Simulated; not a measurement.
**Run report: Ge3Si4, single-point calculation**

The run: single-point calculation of Ge3Si4. Method and program: RKS BLYP/def2-mTZVP.

Some settings of this run were made unusual or wrong on purpose. The geometry comes from this level: PBE-D4/def2-SVP.

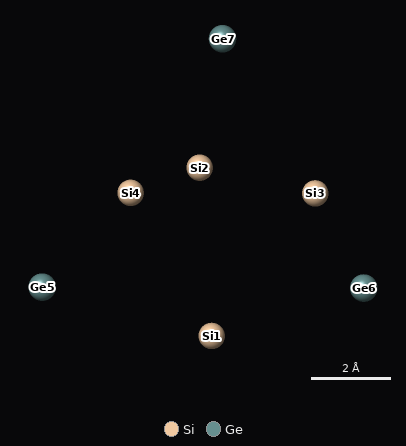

*The structure (ball-and-stick view, seen at a tilt; atoms are numbered from 1 in the order of the input).*

### Input
```yaml
crystal:
  periodic: [false, false, false]
  atoms:
    - {symbol: Si, position_ang: [-0.035520, -1.580073, 2.652811]}
    - {symbol: Si, position_ang: [2.281708, 0.374705, -1.113757]}
    - {symbol: Si, position_ang: [-2.126733, -1.547402, -1.619541]}
    - {symbol: Si, position_ang: [-1.610443, 2.510132, 0.803221]}
    - {symbol: Ge, position_ang: [2.004388, 2.418671, 3.647962]}
    - {symbol: Ge, position_ang: [1.106814, -4.649469, -0.574290]}
    - {symbol: Ge, position_ang: [-1.620214, 2.473455, -3.796425]}
basis:
  gaussian: {orbitals: def2-mTZVP}
hamiltonian: {xc: {name: BLYP}}
scf: {omitted_lower_state_checks: [starts]}
```

Machine: 4 threads of Arm Neoverse V2, 23 GiB of memory available, shared host.

Launch command:
```bash
dft run in.yaml --threads 4 --pin off --events-out ev --progress --plain --max-ram 4787MiB
```

### What the program printed
```
Functional definition: BLYP
  name "BLYP"
  cite "Becke, Phys. Rev. A 38, 3098 (1988) doi:10.1103/PhysRevA.38.3098"
  cite "Lee, Yang & Parr, Phys. Rev. B 37, 785 (1988) doi:10.1103/PhysRevB.37.785"
  parameter beta = 0.0042
  parameter a = 0.04918
  parameter b = 0.132
  parameter c = 0.2533
  parameter d = 0.349
  exchange = b88_x(beta = beta)
  correlation = lyp_c(a = a, b = b, c = c, d = d)
these checks for a lower state are left out or cut short: starts
1885 factors; their error is unknown
mean field evaluation 1: about -201029.4566 eV, gradient 6.6e1 eV
mean field evaluation 2: about -200706.8006 eV, gradient 2.0e2 eV
mean field evaluation 4: about -200893.4313 eV, gradient 1.1e2 eV
mean field evaluation 8: about -201050.7639 eV, gradient 1.9e0 eV
mean field evaluation 16: about -201050.7607 eV, gradient 1.2e-5 eV
mean field -201050.76067014 eV, -7388.4791775275 hartree, gradient 1.2e-5 eV, S^2 0.000000; 0 other end points of the search recorded, 0 dependent functions left out
reference -201050.76117229 eV, -7388.4791959811 hartree; 76, 76 occupied and 120, 120 virtual orbitals, 1885 factors
Total energy: -201050.76117229 eV, -7388.4791959811 hartree
Checks for a lower state left out: starts
```

### What the run reported

```tsv
quantity	value
outcome	converged
total energy	−201050.7612 eV
SCF solution under orbital rotations	stable
wall time	4.1 s (CPU time 15 s)
peak memory	0.65 GiB
```

A setting was made wrong on purpose: the coordinates are scaled as if typed in the wrong unit. The run converged all the same; its numbers are those of the faulty input and shouldn't be used.
